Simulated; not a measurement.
# EuZn2P2: how far a computed U hangs on its recipe

Wanted: U for Eu in EuZn2P2 without fitting to experiment, with its cost and its spread between recipes.

Calculated with an electronic-structure code; functionals named at each step; plane waves, collinear spin, no spin–orbit coupling.

## (1) The starting structure

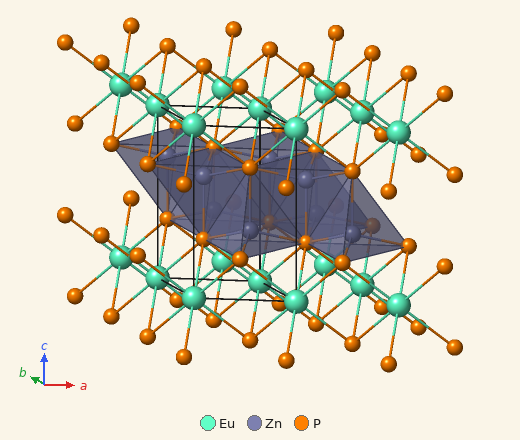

The cell as given, slightly off an axis (europium green, zinc blue, phosphorus orange). 2×2×1 cells are drawn. Some periodic images of atoms are drawn too.

The cell comes from a database of computed structures, and need not be the one that the compound takes in experiment.

## (2) The magnetic state

The response depends on the magnetic state, so a state is chosen first, with a typed U.

2 starts were run under PBE with U = 6.12 eV on Eu f; the lowest per atom is taken, and its run is shown. Energies are taken at zero occupation width.

input.yaml

```yaml
crystal:
  lattice:
    - [4.064188119, 0.0, 0.0]
    - [-2.032094059, 3.519690156, 0.0]
    - [0.0, 0.0, 6.91072704]
  atoms:
    - { symbol: Eu, position: [0.0, 0.0, 0.0], spin: 7.0 }
    - { symbol: Zn, position: [0.666666667, 0.333333333, 0.36594143] }
    - { symbol: Zn, position: [0.333333333, 0.666666667, 0.63405857] }
    - { symbol: P, position: [0.666666667, 0.333333333, 0.72976618] }
    - { symbol: P, position: [0.333333333, 0.666666667, 0.27023382] }
magnetization:
  spin_polarized: true
kpoints:
  mp_grid: { grid: [11, 11, 6] }
hamiltonian:
  xc: pbe
  hubbard: { sites: [{ species: Eu, l: f, u_eff: 6.12 }] }
scf:
  occupations: { method: fermi_dirac, width: 0.1 }
output:
  eigenvalues: true
```

Command:

```sh
> dft run input.yaml --threads 2 --pin off --max-ram 5120MiB --backend cpu --events-out ev --progress --plain --runs-dir out
```

Numbers of over 12 decimals in the logs are rounded to 6 here.

Output:

```text
Eu: projections on atomic orbitals take those of the free atom [Kr 4d10] 4f7 5s2 5p6 5d0 6s2, of charge +0.00 (hamiltonian.pseudopotentials.projection_atoms); the dataset's partial waves leave at most 1.0e-3 of an orbital's norm unspanned inside its sphere
Zn: projections on atomic orbitals take those of the free atom [Ar] 3d10 4s2, of charge +0.00 (hamiltonian.pseudopotentials.projection_atoms); the dataset's partial waves leave at most 6.8e-7 of an orbital's norm unspanned inside its sphere
P: projections on atomic orbitals take those of the free atom [Ne] 3s2 3p3, of charge +0.00 (hamiltonian.pseudopotentials.projection_atoms); the dataset's partial waves leave at most 1.0e-7 of an orbital's norm unspanned inside its sphere
Engine: dft, aarch64-unknown-linux-gnu
Pseudopotentials: kind: paw
Pseudopotential: Eu, paw, valence charge 17, recommended cutoff 420 eV (normal), Eu.paw
Pseudopotential: Zn, paw, valence charge 12, recommended cutoff 420 eV (normal), Zn.paw
Pseudopotential: P, paw, valence charge 5, recommended cutoff 420 eV (normal), P.paw
Functional definition: PBE
  parameter kappa = 0.804
  parameter beta = 0.066725
  exchange = pbe_x(kappa = kappa, mu = beta*pi^2/3)
  correlation = pbe_c(beta = beta)
Crystal: 5 atoms, lattice volume = 98.856 Å³
Basis set: ecut = 420 eV, 1955 PW (Γ)
Bands: 39, of which v1, the nominal top of the filled ones, is band 26 counted from 1 (25 counted from 0)
Symmetry: 12 space group operations
Space group: P-3m1 (ITA 164), of the structure as read, at distance tolerance 4.6e-5 Å
[...]
Magnetization: 6.9999 μB (29.0000 up, 22.0000 down)
Absolute magnetization: 7.1818 μB (∫|ρ↑−ρ↓|, with the PAW one-centre terms)
Spin contamination: 0.0164 ħ² per cell (⟨S²⟩ above its minimum at these occupations)
Per-site moments (μB) at R_I (Å): [(6.858192, 1.237051), (-0.00436756, 1.005632), (-0.00436756, 1.005632), (-0.028915, 1.005632), (-0.028915, 1.005632)]
Free energy (F): -16919.302580 eV
Harris-Foulkes:  -16919.302580 eV  (|F-HF|=3.19e-8)
Internal energy: -16919.299352 eV  (E = F + TS)
E sigma→0 (E₀):  -16919.300966 eV
Entropy (-TS):   -0.003228 eV (-0.646 meV/atom)
Fermi energy:    10.116484 eV
--- Per-component energies (eV) ---
  E_band       = 85.434036
  E_kinetic    = 756.804106
  E_local      = -5631.407650  (includes V_loc(G=0)·N_el)
  E_nonlocal   = 1769.900464
  E_hartree    = 2335.873526
  E_xc         = -577.129942
  E_vxc        = -431.746470  (∫ρ·V_xc dr)
  E_hubbard    = 0.168429  (on-site DFT+U / exact-exchange correction)
  E_vhub       = -21.009847  (the Hubbard potential's part of the band-sum identity)
  E_paw        = -11181.624182  (= ΣΔE_a)
  E_vpaw       = -1028.852045  (= ΣTr[D̂ρ^β])
  E_aug_tail   = -0.000734  (compensation charges beyond the density's cutoff)
  E_ewald      = -4391.883370
  E_smearing   = -0.003228  (= −TS)
  E_closure    = -0.000000  (closes the sum)
  Σ components = -16919.302580   (vs F -16919.302580, Δ=0.00e0)
--- Band table (eV; the first three rows and the last of 168) ---
  k-point 0 ↑: bands = [... 22 lower, 8.1017, 8.2026, 8.2740, 8.2740, 10.0132, 10.0704, 10.0704, 10.8924, ... 9 higher]
  k-point 1 ↑: bands = [... 22 lower, 8.1024, 8.2026, 8.3791, 8.3791, 9.3974, 9.8900, 9.8900, 10.6891, ... 9 higher]
  k-point 2 ↑: bands = [... 22 lower, 8.1047, 8.2026, 8.5753, 8.6191, 8.6191, 9.5185, 9.5185, 10.5686, ... 9 higher]
  k-point 83 ↓: bands = [... 22 lower, 12.0102, 12.3963, 14.0248, 14.4819, 14.9203, 14.9428, 16.2339, 16.4542, ... 9 higher]
Occupation matrices written to <dir>
[key lines of the parts left out:]
SCF converged after 13 iterations (8 of them in the search for the orbital order of the open f shells)
```

Run time: 53 s. Hardware: 2 threads of Arm Neoverse V1, shared host; peak memory 0.78 GiB; 100 s of CPU time.

Reading the cycles: dr2 is the Hartree energy of the density residual (eV), the measure of convergence; HF is the Harris–Foulkes estimate of the energy, which meets the free energy F at convergence.

| start | atoms | final state | energy (meV an atom) |
| --- | --- | --- | --- |
| parallel + | 5 | ferromagnetic | 0.0 |
| compensated q=(0,1/2,0) +− | 10 | antiferromagnetic | 1.0 |

Spin moment in the sphere by atom:

| atom | spin moment in the sphere (μB) |
| --- | --- |
| Eu1 | 6.86 |
| Zn2 | 0.00 |
| Zn3 | 0.00 |
| P4 | -0.03 |
| P5 | -0.03 |

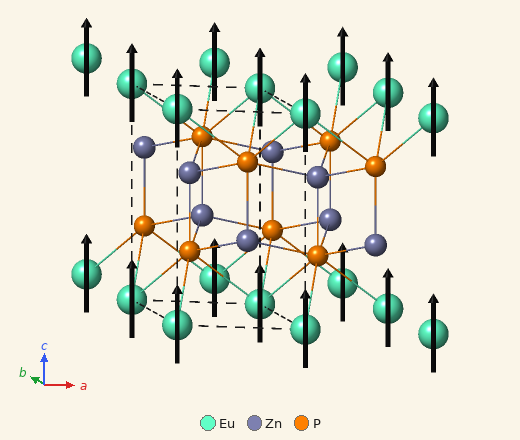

Spin moment in the sphere as arrows, the longest 6.86 μB. Up and down stand for the sign. Arrows give size and sign along the axis of quantisation, drawn up and down the page. Bonds to atoms that aren't drawn are left out. 2×2×1 cells are drawn. Some periodic images of atoms are drawn too.

Spin density of the compensated q=(0,1/2,0) +− start:

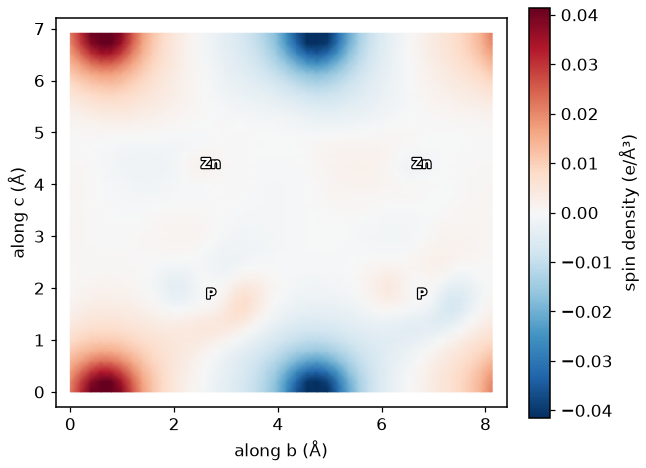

Spin density in the bc plane at fractional x = 0.333, with atoms of Zn and P within 0.2 Å of it.

## (3) PBE

A run without U, to see what the plain functional makes of this start.

Changes to input.yaml since step 2:

```diff
@@ -6,3 +6,3 @@
   atoms:
-    - { symbol: Eu, position: [0.0, 0.0, 0.0], spin: 7.0 }
+    - { symbol: Eu, position: [0.0, 0.0, 0.0], spin: 7.5 }
     - { symbol: Zn, position: [0.666666667, 0.333333333, 0.36594143] }
@@ -14,6 +14,5 @@
 kpoints:
-  mp_grid: { grid: [11, 11, 6] }
+  mp_grid: { grid: [12, 12, 6] }
 hamiltonian:
   xc: pbe
-  hubbard: { sites: [{ species: Eu, l: f, u_eff: 6.12 }] }
 scf:
```

Output:

```text
Warning: where an SCF of this run starts from atoms to list the orders of its open shells, Eu (site 0, from 0) starts with 6.32 μB on its 4f shell and 0.68 μB on its 5d shell, in the place of the 7.50 μB that the deck gives it: its open shells can hold no more by Hund's first rule. To start from spheres of the given moment, type scf.initial_density.shell_occupations: []
[...]
Crystal: 5 atoms, lattice volume = 98.856 Å³
Basis set: ecut = 420 eV, 1955 PW (Γ)
Bands: 36, of which v1, the nominal top of the filled ones, is band 26 counted from 1 (25 counted from 0)
Symmetry: 12 space group operations
[...]
k-points: 100 of 864
[...]
Starting moments: Σ|m| = 7.5 μB on 1 of 5 sites
[...]
SCF iter   1: F=—  HF=-16920.167353 eV  |F-HF|=—  |Δ(HF+E_count)|=         —  Δρ=3.61e-2 (↑3.61e-2 ↓2.90e-2)  dr2=6.01e0  dr2_m=3.36e-1  M=6.918 μB ∫|m|=7.033 μB  β_m=0.30  ethr=3.10e-3  ⟨swp⟩=6.7  Hψ=33755  notcnv=0
[...]
spin=Collinear: Kerker preconditioning applied to the charge; magnetization (m = ρ↑ − ρ↓) channel mixes plain (no charge-response kernel on spin).
SCF iter   2: F=—  HF=-16919.710768 eV  |F-HF|=—  |Δ(HF+E_count)|=   4.57e-1  Δρ=2.21e-2 (↑2.21e-2 ↓1.77e-2)  dr2=2.67e0  dr2_m=1.45e-1  M=6.914 μB ∫|m|=7.031 μB  β_m=0.44  ethr=3.10e-3  ⟨swp⟩=2.8  Hψ=15421  notcnv=0  defer=273
[...]
SCF iter  13: F=-16919.657182 eV  HF=-16919.657182 eV  |F-HF|=1.15e-8  |Δ(HF+E_count)|=   1.56e-8  Δρ=3.18e-6 (↑3.18e-6 ↓9.82e-7)  dr2=1.59e-8  dr2_m=2.21e-9  M=6.970 μB ∫|m|=7.100 μB  ethr=6.35e-11  ⟨swp⟩=6.4  Hψ=30004  notcnv=0
SCF 1 converged in 13 iterations: F = -16919.657182 eV  dr2 = 1.59e-8
[...]
SCF converged after 13 iterations
Magnetization: 6.9700 μB (28.9850 up, 22.0150 down)
Absolute magnetization: 7.1033 μB (∫|ρ↑−ρ↓|, with the PAW one-centre terms)
[...]
Per-site moments (μB) at R_I (Å): [(6.715072, 1.237051), (0.00317578, 1.005632), (0.00317578, 1.005632), (-0.022482, 1.005632), (-0.022482, 1.005632)]
Free energy (F): -16919.657182 eV
[...]
Internal energy: -16919.594645 eV  (E = F + TS)
E sigma→0 (E₀):  -16919.625913 eV
Entropy (-TS):   -0.062537 eV (-12.507 meV/atom)
Fermi energy:    10.545640 eV
[...]
--- Band table (eV; the first three rows and the last of 200) ---
  k-point 0 ↑: bands = [... 22 lower, 9.9244, 10.0588, 10.0588, 10.1510, 10.3514, 10.6072, 10.6072, 11.0163, ... 6 higher]
  k-point 1 ↑: bands = [... 22 lower, 9.8957, 10.0603, 10.0603, 10.1510, 10.1753, 10.5006, 10.5006, 10.7598, ... 6 higher]
  k-point 2 ↑: bands = [... 22 lower, 9.8917, 10.0631, 10.0631, 10.1113, 10.1510, 10.3502, 10.3502, 10.5862, ... 6 higher]
  k-point 99 ↓: bands = [... 22 lower, 12.1416, 12.1416, 13.9350, 14.1166, 14.1166, 14.2469, 14.7373, 14.7373, ... 6 higher]
```

Run time: 36 s. Hardware: 2 threads; peak memory 0.77 GiB.

Read from the output:

```yaml
net_moment: 6.97 μB
final_state: ferromagnetic
largest_moment: 6.715 μB
```

## (4) PBE, one cell

The cheapest recipe shifts the site in the one cell.

Changes to input.yaml since step 3:

```diff
@@ -14,5 +14,6 @@
 kpoints:
-  mp_grid: { grid: [12, 12, 6] }
+  mp_grid: { grid: [8, 8, 4] }
 hamiltonian:
   xc: pbe
+  hubbard: { sites: [{ species: Eu, l: f, u_eff: linear-response }] }
 scf:
```

Output:

```text
[...]
davidson cushion auto → off  (block headroom 6 ≥ Hubbard manifold empty extent 4; pin scf.eigensolver.cushion to override)
LR-U cycle 1: input U_eff = [0.000] eV
Crystal: 5 atoms, lattice volume = 98.856 Å³
Basis set: ecut = 420 eV, 1955 PW (Γ)
Bands: 36, of which v1, the nominal top of the filled ones, is band 26 counted from 1 (25 counted from 0)
Symmetry: 12 space group operations
[...]
k-points: 35 of 256
[...]
Starting moments: Σ|m| = 7.5 μB on 1 of 5 sites
[...]
SCF iter   9: F=—  HF=-16919.273997 eV  |F-HF|=—  |Δ(HF+E_count)|=   4.10e-1  Δρ=4.88e-3 (↑4.88e-3 ↓1.52e-3)  dr2=3.41e-2  dr2_m=3.91e-3  M=6.972 μB ∫|m|=7.104 μB  β_m=0.30  ethr=2.74e-4  ⟨swp⟩=3.9  Hψ=5650  notcnv=0  defer=2
[...]
spin-set hold released at iteration 9 (site moments contracting): the magnetisation degrees of freedom join the quasi-Newton model from the next iteration; the mixer history was flushed
[...]
SCF iter  24: F=-16919.658402 eV  HF=-16919.658402 eV  |F-HF|=1.09e-11  |Δ(HF+E_count)|=  1.46e-11  Δρ=3.72e-8 (↑3.40e-8 ↓3.72e-8)  dr2=7.95e-12  dr2_m=2.68e-13  M=6.966 μB ∫|m|=7.097 μB  ethr=1.00e-12  ⟨swp⟩=2.0  Hψ=4355  notcnv=0
SCF 1 converged in 24 iterations: F = -16919.658402 eV  dr2 = 7.95e-12
[...]
Starting moments: Σ|m| = 7.5 μB on 1 of 5 sites; this step starts from the density that it was given
[...]
SCF 2 converged in 11 iterations: F = -16919.573197 eV  dr2 = 3.18e-12
LR-U cycle 1: largest |computed − input| of the U and V asked for = 5.5537 eV
LR-U result after 1 cycle(s), on one cell, whose images are shifted too, at d_alpha = 0.0125 eV:
  orbit [0]: n₀ = 6.8172, χ₀ = -0.3973 eV⁻¹, χ = -0.1239 eV⁻¹, U = 5.554 eV (written back: yes)
Signs of the perturbation — each orbit's converged response is one sign's alone; on orbit [0], the minus sign is not solved: the plus sign's trace and free energy read its response alike
[...]
SCF 3 converged in 14 iterations: F = -16919.316217 eV  dr2 = 5.17e-9
SCF converged after 14 iterations
an eigenvalue changed by more than its tolerance at an iteration that met the thresholds in force, so the SCF went on 1 time: the last check found none over its tolerance
Magnetization: 6.9997 μB (28.9999 up, 22.0001 down)
Absolute magnetization: 7.1793 μB (∫|ρ↑−ρ↓|, with the PAW one-centre terms)
[...]
Per-site moments (μB) at R_I (Å): [(6.853304, 1.237051), (-0.00404765, 1.005632), (-0.00404765, 1.005632), (-0.028913, 1.005632), (-0.028913, 1.005632)]
Free energy (F): -16919.316217 eV
[...]
Internal energy: -16919.311962 eV  (E = F + TS)
E sigma→0 (E₀):  -16919.314090 eV
Entropy (-TS):   -0.004255 eV (-0.851 meV/atom)
Fermi energy:    10.125103 eV
[...]
--- Band table (eV; the first three rows and the last of 70) ---
  k-point 0 ↑: bands = [... 22 lower, 8.2741, 8.3452, 8.3452, 8.4467, 10.0333, 10.1015, 10.1015, 10.9081, ... 6 higher]
  k-point 1 ↑: bands = [... 22 lower, 8.3466, 8.4467, 8.5118, 8.5118, 9.0261, 9.7480, 9.7480, 10.6243, ... 6 higher]
  k-point 2 ↑: bands = [... 22 lower, 8.3499, 8.4467, 8.4865, 8.8163, 8.8163, 9.3253, 9.3253, 10.5222, ... 6 higher]
  k-point 34 ↓: bands = [... 22 lower, 11.8895, 12.4559, 13.7413, 14.3620, 15.0035, 15.0385, 16.0478, 16.5023, ... 6 higher]
Occupation matrices written to <dir>
```

Elapsed: 44 s, on 2 threads; peak memory 0.63 GiB; 83 s of CPU time.

Site by site:

| site | electrons | χ₀ (1/eV) | χ (1/eV) | U (eV) |
| --- | --- | --- | --- | --- |
| Eu1 | 6.817 | -0.3973 | -0.1239 | 5.55 |

For Eu1 the on-site elements alone give 1/χ₀ − 1/χ = 5.55 eV, the inverses of the full matrices 5.55 eV, and the program reports 5.55 eV. The state, moments and gap printed next belong to the closing SCF at this U.

Read from the output:

| Quantity | Value |
| --- | --- |
| net moment | 7 μB |
| final state | ferromagnetic |
| largest moment | 6.853 μB |

U on Eu is 5.55 eV. All images of the site are shifted together here, so the value is not converged.

## (5) PBE, q-mesh 2×2×1

A mesh of wavevectors stands for a supercell in which the shifted site is farther from its images.

Changes to input.yaml since step 4:

```diff
@@ -17,3 +17,5 @@
   xc: pbe
-  hubbard: { sites: [{ species: Eu, l: f, u_eff: linear-response }] }
+  hubbard:
+    sites: [{ species: Eu, l: f, u_eff: linear-response }]
+    lr: { qmesh: [2, 2, 1] }
 scf:
```

Output:

```text
[...]
LR-U cycle 1: input U_eff = [0.000] eV
Crystal: 5 atoms, lattice volume = 98.856 Å³
Basis set: ecut = 420 eV, 1955 PW (Γ)
Bands: 36, of which v1, the nominal top of the filled ones, is band 26 counted from 1 (25 counted from 0)
Symmetry: 12 space group operations
[...]
k-points: 35 of 256
[...]
Starting moments: Σ|m| = 7.5 μB on 1 of 5 sites
[...]
SCF iter  24: F=-16919.658402 eV  HF=-16919.658402 eV  |F-HF|=1.09e-11  |Δ(HF+E_count)|=  1.46e-11  Δρ=3.72e-8 (↑3.40e-8 ↓3.72e-8)  dr2=7.95e-12  dr2_m=2.68e-13  M=6.966 μB ∫|m|=7.097 μB  ethr=1.00e-12  ⟨swp⟩=2.0  Hψ=4355  notcnv=0
SCF 1 converged in 24 iterations: F = -16919.658402 eV  dr2 = 7.95e-12
[...]
LR-U reference ψ shed before the perturbed-orbit SCFs — 0.07 GiB of wavefunction and exchange-operator storage released
NSCF: frozen V_eff on 35 k-points
[...]
DFPT response loops at q = (0, -0.5, 0) (fractional): preconditioner auto → Kerker (q_TF=auto, 2.443 Å⁻¹) (partly filled bands, converged f_vac=0.010); β = 1.00, the filter's whole step (`scf.mixing.beta` (0.30) is not read by the response loops under this deck's `scf.mixing.preconditioner`; to damp them name `kerker` or `kerker_dos`, under which they read `scf.mixing.beta`, and type it under 1.00, their step now; both keys bind the ground state too); Broyden in place of MSR1
[...]
LR-U cycle 1: largest |computed − input| of the U and V asked for = 6.2326 eV
LR-U result after 1 cycle(s), on the 2×2×1 q mesh at shift [0, 0, 0]:
[...]
q = [0.0000, 0.0000, 0.0000], weight 0.2500: sites [0] shifted on 35 pairs of k-points with 46 bands, 7 passes, the loops' stops and last bands leave some 6.5e-5 eV⁻¹ in χ
[...]
SCF 2 converged in 14 iterations: F = -16919.296860 eV  dr2 = 4.27e-9
SCF converged after 14 iterations
[...]
Magnetization: 6.9999 μB (28.9999 up, 22.0001 down)
Absolute magnetization: 7.1826 μB (∫|ρ↑−ρ↓|, with the PAW one-centre terms)
[...]
Per-site moments (μB) at R_I (Å): [(6.859174, 1.237051), (-0.00440131, 1.005632), (-0.00440131, 1.005632), (-0.029073, 1.005632), (-0.029073, 1.005632)]
Free energy (F): -16919.296860 eV
[...]
Internal energy: -16919.293035 eV  (E = F + TS)
E sigma→0 (E₀):  -16919.294948 eV
Entropy (-TS):   -0.003825 eV (-0.765 meV/atom)
Fermi energy:    10.112582 eV
[...]
--- Band table (eV; the first three rows and the last of 70) ---
  k-point 0 ↑: bands = [... 22 lower, 8.0523, 8.1530, 8.2747, 8.2747, 10.0104, 10.0657, 10.0657, 10.8899, ... 6 higher]
  k-point 1 ↑: bands = [... 22 lower, 8.0540, 8.1530, 8.4863, 8.4863, 8.9439, 9.7056, 9.7056, 10.6213, ... 6 higher]
  k-point 2 ↑: bands = [... 22 lower, 8.0565, 8.1530, 8.2195, 8.8177, 8.8177, 9.2527, 9.2527, 10.5230, ... 6 higher]
  k-point 34 ↓: bands = [... 22 lower, 11.8929, 12.4595, 13.7487, 14.3701, 15.0106, 15.0558, 16.0572, 16.5217, ... 6 higher]
Occupation matrices written to <dir>
```

Wall time 2.5 min (2 threads); peak memory 1.4 GiB; 4.9 min of CPU time.

The response of each shell:

| site | electrons | χ₀ (1/eV) | χ (1/eV) | U (eV) |
| --- | --- | --- | --- | --- |
| Eu1 | 6.817 | -0.8502 | -0.1337 | 6.23 |

For Eu1 the on-site elements alone give 1/χ₀ − 1/χ = 6.30 eV, the inverses of the full matrices 6.11 eV, and the program reports 6.23 eV, after an interpolation towards a dense mesh that it makes on unshifted meshes and on single cells of several shells. The state, moments and gap printed next belong to the closing SCF at this U.

Numbers from this step:

* net moment: 7 μB
* final state: ferromagnetic
* largest moment: 6.859 μB

U on Eu is 6.23 eV here against 5.55 eV (+12 %) in the run that differs in the way the response is sampled alone (PBE, one cell), at 3.5 times its CPU time. Only one of the two values carries the program's interpolation, which is part of the difference.

## (6) PBE, shifted q-mesh 2×2×1

A mesh of wavevectors stands for a supercell in which the shifted site is farther from its images; shifted off q = 0, it leaves out the wavevector at which all images move together.

Changes to input.yaml since step 5:

```diff
@@ -19,3 +19,3 @@
     sites: [{ species: Eu, l: f, u_eff: linear-response }]
-    lr: { qmesh: [2, 2, 1] }
+    lr: { qmesh: [2, 2, 1], qmesh_shift: [0.5, 0.5, 0.5] }
 scf:
```

Output:

```text
[...]
LR-U cycle 1: input U_eff = [0.000] eV
Crystal: 5 atoms, lattice volume = 98.856 Å³
Basis set: ecut = 420 eV, 1955 PW (Γ)
Bands: 36, of which v1, the nominal top of the filled ones, is band 26 counted from 1 (25 counted from 0)
Symmetry: 12 space group operations
[...]
k-points: 35 of 256
[...]
Starting moments: Σ|m| = 7.5 μB on 1 of 5 sites
[...]
k-point 0 ↑: bands = [... 22 lower, 7.9967, 8.0972, 8.2748, 8.2748, 10.0065, 10.0598, 10.0598, 10.8868, ... 6 higher]
  k-point 1 ↑: bands = [... 22 lower, 7.9984, 8.0972, 8.4831, 8.4831, 8.9312, 9.6988, 9.6988, 10.6208, ... 6 higher]
  k-point 2 ↑: bands = [... 22 lower, 8.0008, 8.0972, 8.1694, 8.8179, 8.8179, 9.2412, 9.2412, 10.5232, ... 6 higher]
  k-point 34 ↓: bands = [... 22 lower, 11.8935, 12.4601, 13.7500, 14.3715, 15.0118, 15.0587, 16.0588, 16.5247, ... 6 higher]
Occupation matrices written to <dir>
[key lines of the parts left out:]
SCF converged after 14 iterations
Magnetization: 6.9999 μB (29.0000 up, 22.0000 down)
Free energy (F): -16919.293454 eV
Fermi energy:    10.110573 eV
```

Elapsed: 5.2 min, on 2 threads; peak memory 2.1 GiB.

Site by site:

| site | electrons | χ₀ (1/eV) | χ (1/eV) | U (eV) |
| --- | --- | --- | --- | --- |
| Eu1 | 6.817 | -1.003 | -0.1359 | 6.36 |

For Eu1 the on-site elements alone give 1/χ₀ − 1/χ = 6.36 eV, the inverses of the full matrices 6.36 eV, and the program reports 6.36 eV. The state, moments and gap printed next belong to the closing SCF at this U.

Numbers from this step:

```
net moment     : 7 μB
final state    : ferromagnetic
largest moment : 6.86 μB
```

U on Eu is 6.36 eV here against 6.23 eV (+2 %) in the run that differs in the way the response is sampled alone (PBE, q-mesh 2×2×1), at 2.1 times its CPU time. Only one of the two values carries the program's interpolation, which is part of the difference.

[end of part 1 of 2]

[Logs and program files are shortened in this print: banners, set-up blocks, solver, clock and traceback lines can be left out without a mark of their own.]

[Logs are printed without paths, hosts, clocks, repeated set-up lines and the standing remarks that a program may print on its own settings, such as how far it seeks lower states.]

[Hosts, paths, dates, database ids (printed as entryN), source tags and the programs' standing remarks are cut or masked in the printed files.]

[Where a cell is said to come from a database of computed structures, the database is the Materials Project.]
